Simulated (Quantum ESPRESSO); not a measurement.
# Energy of MnAu₄ against its magnetic moment

MnAu₄ (space group I4/m, No. 87), with a = 6.531 Å and c = 4.002 Å. The total spin moment was held at a series of values (the cell holds 5 atoms), computed with PBEsol in Quantum ESPRESSO (a plane-wave cutoff of 544 eV and 8 × 8 × 8 k-points). The second plot shows the slope dE/dM, which is the magnetic field needed to hold each moment (1 meV/μB is 17.3 T). Energies count from the state without a moment.

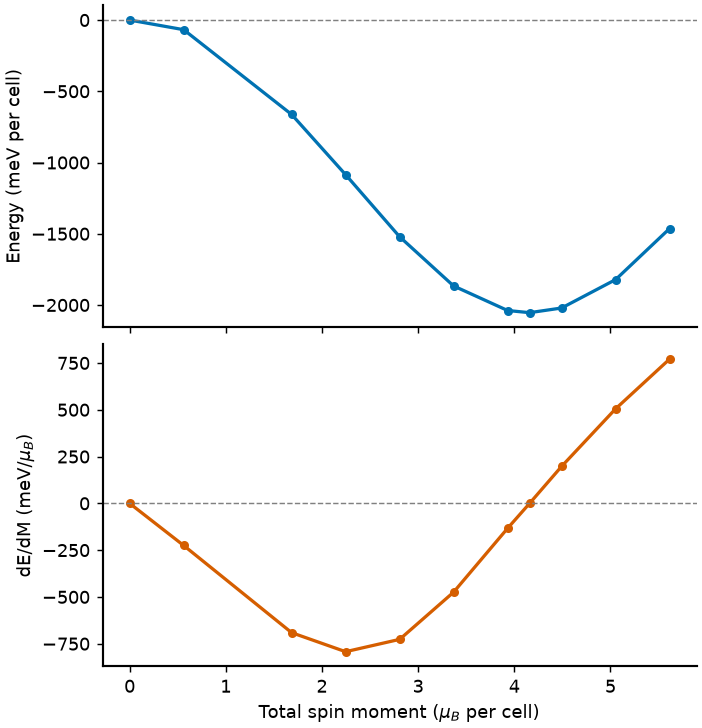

The energy falls as soon as a moment forms, so the state without spin is unstable, as by Stoner's criterion. A run with a free moment settles at 4.16 μB per cell, where the slope vanishes. The lowest point of the curve is 2050 meV below the state without spin. Holding 5.62 μB would take about 13000 T, far more than any laboratory magnet gives. The real crystal is a ferromagnet below about 385 K (arXiv:2210.14069). The cell is a computed one from the Materials Project, not a measured one.

Measured cost of this study's runs, whether or not they are used above (Quantum ESPRESSO's pw.x, PBEsol, spin-polarised, MnAu4, 5 atoms, k-mesh 8×8×8, cutoff 544.2 eV), all on 4 MPI ranks of Arm Neoverse V1, shared host:

| run | runs | wall time |
| --- | --- | --- |
| SCF | 11 | 1.9 to 6.2 min each |
| SCF (stopped at its time limit) | 1 | 9.6 min |

[This study's Quantum ESPRESSO runs used version 7.5.]
